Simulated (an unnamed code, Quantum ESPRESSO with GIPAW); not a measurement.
# 29Si assignment in Si

This is not the structure that Si takes at ambient pressure and room temperature (diamond type); it is a model or a phase of other conditions.

The values are calculated: DFT, PBEsol, plane-wave PAW (pslibrary 1.0.0 recipes), scalar-relativistic, GIPAW shieldings (Quantum ESPRESSO with GIPAW, a patched development version). To turn shieldings into shifts, lines fitted to measured solids are used. 29Si bound to N, or without O or F neighbours: δ = (333.2 − σ) / 1.054, zero at TMS, fitted to 6 measured values, from LiSiNO, Si2N2O, Si3N4 and SiC, with a scatter of 4.8 ppm r.m.s., with σ taken with the shape term of a sphere (6.5 ppm here). Kinds of site that fitted badly were split off after the misses were seen, so the scatter is that of the points kept. Spans are on the shift scale.

```
Si
1.0
    -5.02529    5.02529    5.02529
     5.02529   -5.02529    5.02529
     5.02529    5.02529   -5.02529
Si
23
Direct
  0.50000 0.75000 0.25000
  0.50000 0.25000 0.75000
  0.25000 0.50000 0.75000
  0.75000 0.50000 0.25000
  0.75000 0.25000 0.50000
  0.25000 0.75000 0.50000
  0.00000 0.00000 0.27127
  0.00000 0.27127 0.00000
  0.27127 0.00000 0.00000
  0.72873 0.72873 0.72873
  0.00000 0.00000 0.00000
  0.72759 0.16899 0.72759
  0.44140 0.00000 0.27241
  0.27241 0.00000 0.44140
  0.55860 0.83101 0.55860
  0.27241 0.44140 0.00000
  0.44140 0.27241 0.00000
  0.72759 0.72759 0.16899
  0.00000 0.27241 0.44140
  0.55860 0.55860 0.83101
  0.00000 0.44140 0.27241
  0.16899 0.72759 0.72759
  0.83101 0.55860 0.55860
```

The cell is a computed entry of the Materials Project; it need not be the form that is stable at ambient conditions. The coordinates shown are those after relaxation (atoms relaxed).

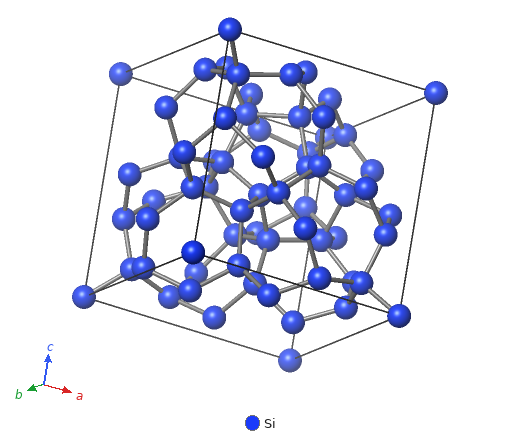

The structure (silicon blue). Bonds to atoms that aren't drawn are left out. Some periodic images of atoms are drawn too.

The Si sites:

```tsv
site	atom no.	atoms in cell	site symmetry	surroundings	bonds (Å)
Si(1)	1	6	-4	4 Si neighbours	2.357
Si(2)	7	4	3m	4 Si neighbours	2.34 to 2.36
Si(3)	11	1	-43m	4 Si neighbours	2.361
Si(4)	12	12	m	4 Si neighbours	2.34 to 2.40
```

The lines, in order of position:

```tsv
line	δ_iso (ppm)	relative area	span (ppm)	skew
A	13.8	1	0.0	-
B	-20.1	12	136.5	-0.24
C	-69.7	6	76.0	-1.00
D	-89.8	4	50.8	1.00
```

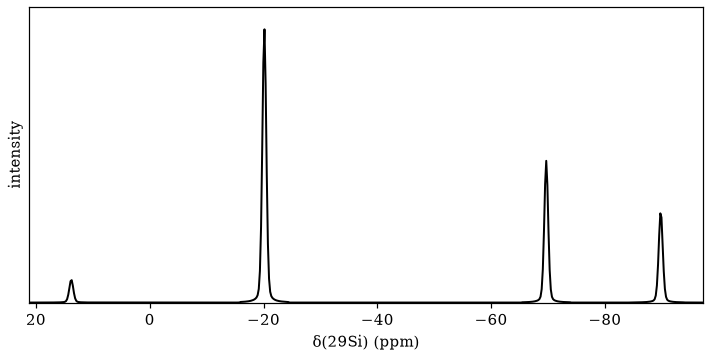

Simulated spectrum: 29Si MAS at 20 kHz, 11.7 T (99.0 MHz), lines broadened by 0.8 ppm; rigid lattice, with dipolar and J couplings left out. Lines over 1.5 % of the strongest (ppm: area): 13.8: 0.09, -20.1: 1.00, -69.7: 0.51, -89.8: 0.34.

Assign each line to a crystallographic site.

A: A is Si(3) (4 Si neighbours); B is Si(4) (4 Si neighbours); C is Si(1) (4 Si neighbours); D is Si(2) (4 Si neighbours). The areas settle A, B, C and D, whose multiplicities are unique. Si(3), Si(1) and Si(2) lie on an axis of order three or more, which demands an axial or isotropic tensor.

Measured cost of this study's runs, whether or not they are used above (PBEsol, Si, 23 atoms, k-mesh 5×5×5, cutoff 55 Ry), all on 8 MPI ranks of Arm Neoverse V2, shared host:

| program | run | wall time |
| --- | --- | --- |
| Quantum ESPRESSO's pw.x | SCF | 3.1 min |
| Quantum ESPRESSO's gipaw.x | NMR shieldings | 24 min |

Each time is that of one step. Some steps read the files of earlier runs, which need not all be listed here.

[Banner, clock, file and message-heading lines were taken out of the pw.x and gipaw.x logs.]

[Logs are printed without paths, hosts, clocks, repeated set-up lines and the standing remarks that a program may print on its own settings, such as how far it seeks lower states.]

[Hosts, paths, dates, database ids (printed as entryN), source tags and the programs' standing remarks are cut or masked in the printed files.]

[This study's Quantum ESPRESSO runs used a patched development version (8.0dev).]
